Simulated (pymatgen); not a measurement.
# Reading strain from powder lines: CH₆N₂

CH₆N₂, monoclinic, space group P2₁/c (No. 14); a = 10.043 Å, b = 3.925 Å, c = 7.670 Å and β = 107.3°. Kinematic patterns for Cu Kα radiation (1.5418 Å), computed for this cell and for copies with all axes scaled by −2.0 % and +2.0 %.

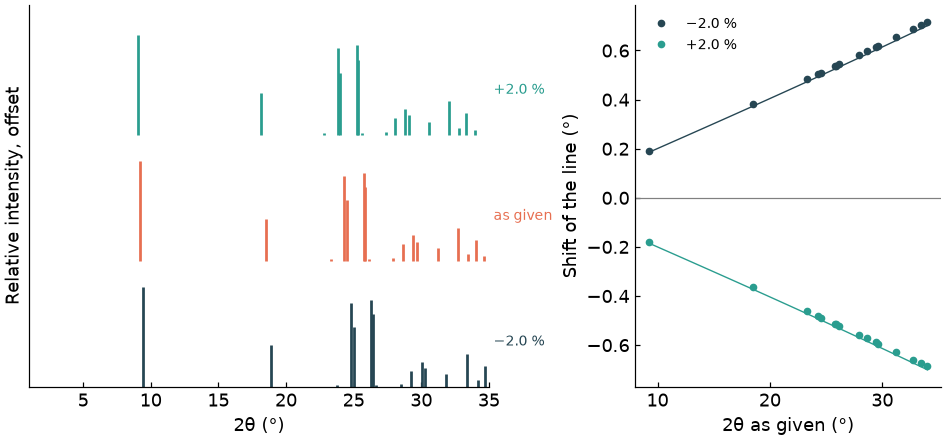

When every axis shrinks by 2.0 %, (100) at 9.22° moves by 0.19° and (211) at 34.02° by 0.72°. Differentiating Bragg's law gives Δ(2θ) = −2 tan θ · Δd/d (the curves on the right), so the same strain shifts lines at high angles most. That's why lattice constants are best taken from them.

Run times and hardware (pymatgen, X-ray powder pattern, H6CN2): 3 runs, 2.8 s each, on 1 thread of Arm Neoverse N1, shared host.
